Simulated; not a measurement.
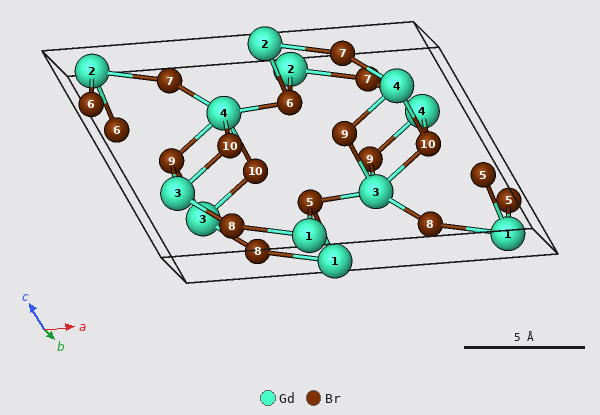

**Figure 1.** The structure as given in the input (ball-and-stick view of the cell 2 times as large as that of the calculation, set on its symmetry axes, seen at an oblique angle; atoms are numbered from 1 in the order of the input). An atom can appear more than once, as a periodic image.

## Run report: Gd₂Br₃, single-point calculation (part 1 of 2)

System: Gd₂Br₃ (C2/m, 10 atoms in the cell).
Method: DFT, PBEsol, plane waves, PAW, spin-polarised.

The structure derives from an entry of the Crystallography Open Database. Figures and captions count atoms from 1; the log counts them from 0 in places.

### The input
```yaml
crystal:
  lattice:
    - [8.0677781609, -1.9784135076, -0.0029402478]
    - [8.0677781609, 1.9784135076, -0.0029402478]
    - [-5.170334762, 0.0, 9.419325028]
  atoms:
    - { symbol: Gd, position: [0.414926708, 0.414926708, 0.048160903], spin: 7.58 }
    - { symbol: Gd, position: [0.585073292, 0.585073292, 0.951839097], spin: 7.58 }
    - { symbol: Gd, position: [0.1377949415, 0.1377949415, 0.2908161424], spin: 7.51 }
    - { symbol: Gd, position: [0.8622050585, 0.8622050585, 0.7091838576], spin: 7.51 }
    - { symbol: Br, position: [0.9528658723, 0.9528658723, 0.2659074771] }
    - { symbol: Br, position: [0.0471341277, 0.0471341277, 0.7340925229] }
    - { symbol: Br, position: [0.7704370635, 0.7704370635, 0.8792893317] }
    - { symbol: Br, position: [0.2295629365, 0.2295629365, 0.1207106683] }
    - { symbol: Br, position: [0.6565671069, 0.6565671069, 0.5073025743] }
    - { symbol: Br, position: [0.3434328931, 0.3434328931, 0.4926974257] }
basis:
  ecutwfc: 420
kpoints:
  mp_grid: { grid: [8, 8, 4] }
hamiltonian:
  xc: pbesol
scf:
  occupations: { method: gaussian, width: 0.05 }
  lower_state_search: "off"
  convergence: { dr2_threshold: 1.0e-09 }
output:
  forces: true
  eigenvalues: true
  stress: true
magnetization:
  spin_polarized: true
```

Machine: 8 threads of Arm Neoverse V2, 24 GiB of memory available, shared host.

Run as:
```bash
dft run input.yaml --threads 8 --pin off --max-ram 14336MiB --backend cpu --events-out ev --progress --plain --runs-dir out
```

### Output
```
basis.fft_grid_basis auto: the FFT boxes are laid along the combinations [[1, -1, 0], [0, 1, 0], [1, 0, 1]] of the cell's own vectors, 3.957, 8.307 and 10.049 Å long. The dense box has 27×60×72 points. Along the cell's own vectors, as sized, it would have 60×60×72, 2.22 times as many. Of the 4 symmetry operations that the crystal satisfies within crystal.symmetry.tolerance (time reversal apart; of a slab, those that keep its plane) the dense box along the cell's own vectors carries 4, and the one as laid loses 2 of those. basis.fft_grid_basis: typed keeps the cell's own vectors: state it where this run's energies or levels are differenced outside the engine with another run's, or held beside a run that keeps those vectors.
Engine: dft, aarch64-unknown-linux-gnu
Pseudopotentials: kind: paw
Pseudopotential: Gd, paw, valence charge 18, recommended cutoff 420 eV (normal), Gd.paw
Pseudopotential: Br, paw, valence charge 7, recommended cutoff 420 eV (normal), Br.paw
Functional definition: PBEsol
  exchange = pbesol_x
  correlation = pbesol_c
Crystal: 10 atoms, lattice volume = 300.631 Å³
Basis set: ecut = 420 eV, 5883 PW (Γ), FFT grids on a1−a2, a2, a1+a3, exchange–correlation on 54×120×144 points (8 copies of the dense FFT grid, shifted against one another)
Bands: 87, of which v1, the nominal top of the filled ones, is band 57 counted from 1 (56 counted from 0)
Symmetry: 4 space group operations
Space group: C2/m (ITA 12), of the structure as read, at distance tolerance 6.7e-5 Å
Magnetic group: BNS 12.58 (UNI 65), of the structure as read, at distance tolerance 6.7e-5 Å
k-points: 78 of 256
Non-local potential: Gd, projectors of the file, l = 0: 3, l = 1: 2, l = 2: 2, l = 3: 3
Non-local potential: Br, projectors of the file, l = 0: 2, l = 1: 2, l = 2: 2
PAW form: soft (Blöchl's): semilocal exchange-correlation on the pseudo side does not see the compensation charge
PAW frozen core: Gd, regenerated for the run's functional, and the local potential with it (the file was generated under x = pbe(κ = 0.804, μ = 0.2195149727645171), c = pbe(β = 0.06672455060314922))
PAW frozen core: Br, regenerated for the run's functional, and the local potential with it (the file was generated under x = pbe(κ = 0.804, μ = 0.2195149727645171), c = pbe(β = 0.06672455060314922))
PAW one-centre angular grid: Gd, 590 points (default); XC on 64 Gauss nodes
PAW one-centre angular grid: Br, 110 points (default); XC on 64 Gauss nodes
Initial density: superposition of atomic densities (chi_scale 0.1, normalization cell, long waves kept (reshape's long-wave potential 0.72 eV rms))
Starting moments: Σ|m| = 30.18 μB on 4 of 10 sites
Initial wavefunctions: pseudopotential atomic-orbital guess
Functional: x = pbesol(κ = 0.804, μ = 0.12345679012345678), c = pbesol(β = 0.046)
SCF iter   1: F=—  HF=-53444.200441 eV  |F-HF|=—  |Δ(HF+E_count)|=         —  Δρ=5.57e-1 (↑1.84e-1 ↓5.57e-1)  dr2=2.73e3  dr2_m=1.20e2  M=5.178 μB ∫|m|=5.189 μB  β_m=0.02  ethr=3.10e-3  ⟨swp⟩=7.1  Hψ=55091  notcnv=0  defer=6
Mixer restart at iter 1: flushing history
preconditioner: auto → Kerker (q_TF=auto, 2.321 Å⁻¹)  [metal: Δε(μ)=0.001 eV  Ē_g=9.180 eV  σ=0.050 eV  W_gap=0.01  n_scr=60 (ndim 8)  ℏωp=20.8 eV  f_vac=0.031  D(μ)=9.90/eV (n_scr^D=80)]
spin=Collinear: Kerker preconditioning applied to the charge; magnetization (m = ρ↑ − ρ↓) channel mixes plain (no charge-response kernel on spin).
SCF iter   2: F=—  HF=-53394.554317 eV  |F-HF|=—  |Δ(HF+E_count)|=    4.96e1  Δρ=3.81e-1 (↑1.64e-1 ↓3.81e-1)  dr2=1.80e3  dr2_m=6.23e1  M=14.765 μB ∫|m|=14.874 μB  β_m=0.03  ethr=3.10e-3  ⟨swp⟩=3.5  Hψ=29933  notcnv=0  defer=1773
Mixer restart at iter 2: flushing history
SCF iter   3: F=—  HF=-53371.096014 eV  |F-HF|=—  |Δ(HF+E_count)|=    2.35e1  Δρ=1.76e-1 (↑1.50e-1 ↓1.76e-1)  dr2=6.65e2  dr2_m=2.14e1  M=20.737 μB ∫|m|=20.982 μB  β_m=0.05  ethr=3.10e-3  ⟨swp⟩=3.5  Hψ=29373  notcnv=0  defer=1768
Mixer restart at iter 3: flushing history
SCF iter   4: F=—  HF=-53364.291293 eV  |F-HF|=—  |Δ(HF+E_count)|=    6.80e0  Δρ=1.56e-1 (↑1.33e-1 ↓1.56e-1)  dr2=4.11e2  dr2_m=3.95e1  M=24.847 μB ∫|m|=25.682 μB  β_m=0.04  ethr=3.10e-3  ⟨swp⟩=3.6  Hψ=29125  notcnv=0  defer=1797
Mixer restart at iter 4: flushing history
SCF iter   5: F=—  HF=-53360.887733 eV  |F-HF|=—  |Δ(HF+E_count)|=    3.40e0  Δρ=1.62e-1 (↑1.27e-1 ↓1.62e-1)  dr2=1.68e2  dr2_m=5.28e1  M=27.953 μB ∫|m|=29.005 μB  β_m=0.19  ethr=3.10e-3  ⟨swp⟩=2.7  Hψ=19929  notcnv=0  defer=1695
Mixer restart at iter 5: flushing history
SCF iter   6: F=—  HF=-53358.204706 eV  |F-HF|=—  |Δ(HF+E_count)|=    2.68e0  Δρ=1.34e-1 (↑1.06e-1 ↓1.34e-1)  dr2=1.46e2  dr2_m=3.58e1  M=27.564 μB ∫|m|=28.502 μB  β_m=0.28  ethr=3.10e-3  ⟨swp⟩=2.5  Hψ=22209  notcnv=0  defer=1632
Mixer restart at iter 6: flushing history
SCF iter   7: F=—  HF=-53354.393516 eV  |F-HF|=—  |Δ(HF+E_count)|=    3.81e0  Δρ=1.04e-1 (↑8.03e-2 ↓1.04e-1)  dr2=1.17e2  dr2_m=2.06e1  M=27.448 μB ∫|m|=28.251 μB  β_m=0.37  ethr=3.10e-3  ⟨swp⟩=2.2  Hψ=22760  notcnv=0  defer=1632
Mixer restart at iter 7: flushing history
SCF iter   8: F=—  HF=-53350.426447 eV  |F-HF|=—  |Δ(HF+E_count)|=    3.97e0  Δρ=7.54e-2 (↑5.58e-2 ↓7.54e-2)  dr2=9.25e1  dr2_m=9.64e0  M=27.499 μB ∫|m|=28.079 μB  β_m=0.63  ethr=3.10e-3  ⟨swp⟩=2.2  Hψ=20592  notcnv=0  defer=1666
Mixer restart at iter 8: flushing history
SCF iter   9: F=—  HF=-53346.303939 eV  |F-HF|=—  |Δ(HF+E_count)|=    4.12e0  Δρ=4.20e-2 (↑2.96e-2 ↓4.20e-2)  dr2=6.33e1  dr2_m=2.09e0  M=27.703 μB ∫|m|=27.998 μB  β_m=1.00  ethr=3.10e-3  ⟨swp⟩=2.3  Hψ=20574  notcnv=0  defer=1667
SCF iter  10: F=—  HF=-53341.412423 eV  |F-HF|=—  |Δ(HF+E_count)|=    4.89e0  Δρ=1.81e-2 (↑1.35e-2 ↓1.81e-2)  dr2=1.28e1  dr2_m=6.54e-2  M=27.218 μB ∫|m|=27.394 μB  β_m=0.30  ethr=3.10e-3  ⟨swp⟩=4.5  Hψ=30292  notcnv=0  defer=1667
Mixer restart at iter 10: flushing history
spin-set hold released at iteration 10 (site moments contracting): the magnetisation degrees of freedom join the quasi-Newton model from the next iteration; the mixer history was flushed
SCF iter  11: F=—  HF=-53344.814018 eV  |F-HF|=—  |Δ(HF+E_count)|=    3.40e0  Δρ=2.84e-2 (↑1.03e-2 ↓2.84e-2)  dr2=1.02e1  dr2_m=5.12e-1  M=28.000 μB ∫|m|=28.328 μB  β_m=0.65  ethr=3.10e-3  ⟨swp⟩=3.5  Hψ=25380  notcnv=0  defer=1682
SCF iter  12: F=—  HF=-53348.879847 eV  |F-HF|=—  |Δ(HF+E_count)|=    4.07e0  Δρ=1.30e-1 (↑1.13e-2 ↓1.30e-1)  dr2=7.24e1  dr2_m=1.05e1  M=24.390 μB ∫|m|=24.653 μB  β_m=0.36  ethr=3.10e-3  ⟨swp⟩=3.7  Hψ=30265  notcnv=0  defer=1667  recentre
SCF iter  13: F=—  HF=-53350.930339 eV  |F-HF|=—  |Δ(HF+E_count)|=    2.05e0  Δρ=1.72e-1 (↑1.07e-2 ↓1.72e-1)  dr2=1.21e2  dr2_m=1.92e1  M=23.544 μB ∫|m|=23.745 μB  β_m=0.29  ethr=3.10e-3  ⟨swp⟩=4.0  Hψ=32313  notcnv=0  defer=2362
SCF iter  14: F=—  HF=-53347.795215 eV  |F-HF|=—  |Δ(HF+E_count)|=    3.14e0  Δρ=2.81e-2 (↑7.75e-3 ↓2.81e-2)  dr2=6.39e0  dr2_m=4.16e-1  M=28.000 μB ∫|m|=28.384 μB  β_m=0.33  ethr=3.10e-3  ⟨swp⟩=3.6  Hψ=28559  notcnv=0  defer=1762
SCF iter  15: F=—  HF=-53347.011546 eV  |F-HF|=—  |Δ(HF+E_count)|=   7.84e-1  Δρ=2.18e-2 (↑5.63e-3 ↓2.18e-2)  dr2=3.76e0  dr2_m=3.23e-1  M=28.000 μB ∫|m|=28.349 μB  β_m=0.61  ethr=3.10e-3  ⟨swp⟩=2.5  Hψ=20750  notcnv=0  defer=1634
SCF iter  16: F=—  HF=-53346.115230 eV  |F-HF|=—  |Δ(HF+E_count)|=   8.96e-1  Δρ=6.11e-3 (↑3.12e-3 ↓6.11e-3)  dr2=4.06e-1  dr2_m=3.41e-2  M=28.000 μB ∫|m|=28.194 μB  β_m=0.60  ethr=3.10e-3  ⟨swp⟩=3.3  Hψ=23309  notcnv=0  defer=1635
SCF iter  17: F=—  HF=-53346.411332 eV  |F-HF|=—  |Δ(HF+E_count)|=   2.96e-1  Δρ=4.98e-2 (↑2.12e-3 ↓4.98e-2)  dr2=8.20e0  dr2_m=1.73e0  M=27.440 μB ∫|m|=27.573 μB  β_m=0.80  ethr=3.56e-4  ⟨swp⟩=3.6  Hψ=28762  notcnv=0  defer=1633  recentre
SCF iter  18: F=—  HF=-53346.250028 eV  |F-HF|=—  |Δ(HF+E_count)|=   1.61e-1  Δρ=2.09e-2 (↑2.07e-3 ↓2.09e-2)  dr2=1.30e0  dr2_m=2.93e-1  M=28.000 μB ∫|m|=28.175 μB  β_m=0.58  ethr=3.56e-4  ⟨swp⟩=3.3  Hψ=26597  notcnv=0  defer=1638
SCF iter  19: F=—  HF=-53346.176767 eV  |F-HF|=—  |Δ(HF+E_count)|=   7.33e-2  Δρ=1.62e-2 (↑1.88e-3 ↓1.62e-2)  dr2=9.94e-1  dr2_m=1.78e-1  M=28.000 μB ∫|m|=28.193 μB  β_m=0.79  ethr=3.56e-4  ⟨swp⟩=1.8  Hψ=15935  notcnv=0  defer=1638
SCF iter  20: F=—  HF=-53346.168895 eV  |F-HF|=—  |Δ(HF+E_count)|=   7.87e-3  Δρ=1.26e-2 (↑1.52e-3 ↓1.26e-2)  dr2=6.20e-1  dr2_m=1.00e-1  M=28.000 μB ∫|m|=28.200 μB  β_m=0.66  ethr=3.56e-4  ⟨swp⟩=1.5  Hψ=13524  notcnv=0  defer=1638
SCF iter  21: F=—  HF=-53346.135054 eV  |F-HF|=—  |Δ(HF+E_count)|=   3.38e-2  Δρ=5.84e-3 (↑1.29e-3 ↓5.84e-3)  dr2=1.54e-1  dr2_m=2.62e-2  M=28.000 μB ∫|m|=28.242 μB  β_m=0.69  ethr=3.56e-4  ⟨swp⟩=2.3  Hψ=14386  notcnv=0  defer=1638
SCF iter  22: F=—  HF=-53346.152705 eV  |F-HF|=—  |Δ(HF+E_count)|=   1.77e-2  Δρ=6.20e-3 (↑5.94e-4 ↓6.20e-3)  dr2=1.81e-1  dr2_m=2.62e-2  M=28.000 μB ∫|m|=28.238 μB  β_m=0.85  ethr=1.35e-4  ⟨swp⟩=1.6  Hψ=14517  notcnv=0  defer=1629
SCF iter  23: F=—  HF=-53346.151929 eV  |F-HF|=—  |Δ(HF+E_count)|=   7.76e-4  Δρ=4.06e-3 (↑2.79e-4 ↓4.06e-3)  dr2=7.92e-2  dr2_m=1.15e-2  M=28.000 μB ∫|m|=28.222 μB  β_m=0.92  ethr=1.35e-4  ⟨swp⟩=2.1  Hψ=14682  notcnv=0  defer=1625
SCF iter  24: F=—  HF=-53346.150572 eV  |F-HF|=—  |Δ(HF+E_count)|=   1.36e-3  Δρ=2.72e-3 (↑1.64e-4 ↓2.72e-3)  dr2=3.74e-2  dr2_m=4.89e-3  M=28.000 μB ∫|m|=28.219 μB  β_m=0.94  ethr=6.95e-5  ⟨swp⟩=1.1  Hψ=12840  notcnv=0  defer=1626
SCF iter  25: F=—  HF=-53346.149429 eV  |F-HF|=—  |Δ(HF+E_count)|=   1.14e-3  Δρ=1.05e-3 (↑1.77e-4 ↓1.05e-3)  dr2=4.95e-3  dr2_m=5.96e-4  M=28.000 μB ∫|m|=28.221 μB  β_m=0.72  ethr=3.28e-5  ⟨swp⟩=1.5  Hψ=13946  notcnv=0  defer=1624
SCF iter  26: F=—  HF=-53346.149611 eV  |F-HF|=—  |Δ(HF+E_count)|=   1.82e-4  Δρ=1.07e-3 (↑1.48e-4 ↓1.07e-3)  dr2=4.25e-3  dr2_m=6.11e-4  M=28.000 μB ∫|m|=28.208 μB  β_m=0.53  ethr=4.34e-6  ⟨swp⟩=2.0  Hψ=19569  notcnv=0  defer=1622
SCF iter  27: F=—  HF=-53346.149045 eV  |F-HF|=—  |Δ(HF+E_count)|=   5.66e-4  Δρ=2.56e-4 (↑5.71e-5 ↓2.56e-4)  dr2=3.40e-4  dr2_m=4.30e-5  M=28.000 μB ∫|m|=28.214 μB  β_m=0.73  ethr=3.73e-6  ⟨swp⟩=1.7  Hψ=15921  notcnv=0  defer=1622
SCF iter  28: F=—  HF=-53346.149036 eV  |F-HF|=—  |Δ(HF+E_count)|=   8.88e-6  Δρ=1.21e-4 (↑2.91e-5 ↓1.21e-4)  dr2=1.11e-4  dr2_m=9.14e-6  M=28.000 μB ∫|m|=28.215 μB  β_m=0.84  ethr=2.98e-7  ⟨swp⟩=1.9  Hψ=12507  notcnv=0  defer=1622
SCF iter  29: F=—  HF=-53346.149040 eV  |F-HF|=—  |Δ(HF+E_count)|=   4.01e-6  Δρ=1.73e-4 (↑1.55e-5 ↓1.73e-4)  dr2=1.56e-4  dr2_m=1.88e-5  M=28.000 μB ∫|m|=28.216 μB  β_m=0.76  ethr=9.74e-8  ⟨swp⟩=2.5  Hψ=17229  notcnv=0  defer=1622
SCF iter  30: F=—  HF=-53346.149034 eV  |F-HF|=—  |Δ(HF+E_count)|=   6.68e-6  Δρ=2.13e-5 (↑8.59e-6 ↓2.13e-5)  dr2=5.58e-6  dr2_m=2.82e-7  M=28.000 μB ∫|m|=28.215 μB  β_m=0.76  ethr=9.74e-8  ⟨swp⟩=1.0  Hψ=11945  notcnv=0  defer=1622
SCF iter  31: F=—  HF=-53346.149013 eV  |F-HF|=—  |Δ(HF+E_count)|=   2.04e-5  Δρ=2.72e-5 (↑5.95e-6 ↓2.72e-5)  dr2=4.84e-6  dr2_m=3.92e-7  M=28.000 μB ∫|m|=28.215 μB  β_m=0.76  ethr=4.89e-9  ⟨swp⟩=2.1  Hψ=16746  notcnv=0  defer=1622
SCF iter  32: F=—  HF=-53346.149013 eV  |F-HF|=—  |Δ(HF+E_count)|=   4.78e-8  Δρ=1.38e-5 (↑2.52e-6 ↓1.38e-5)  dr2=1.37e-6  dr2_m=1.25e-7  M=28.000 μB ∫|m|=28.215 μB  β_m=0.70  ethr=4.24e-9  ⟨swp⟩=1.6  Hψ=12060  notcnv=0  defer=1622
SCF iter  33: F=—  HF=-53346.149013 eV  |F-HF|=—  |Δ(HF+E_count)|=   7.43e-8  Δρ=1.18e-5 (↑2.30e-6 ↓1.18e-5)  dr2=8.81e-7  dr2_m=7.90e-8  M=28.000 μB ∫|m|=28.215 μB  β_m=0.63  ethr=1.20e-9  ⟨swp⟩=1.0  Hψ=11965  notcnv=0  defer=1622
```

Run time: the run behind this (10 atoms in its input) needed 72 s of wall time on 8 threads of Arm Neoverse V2. The machine was shared, and the program was a development build.
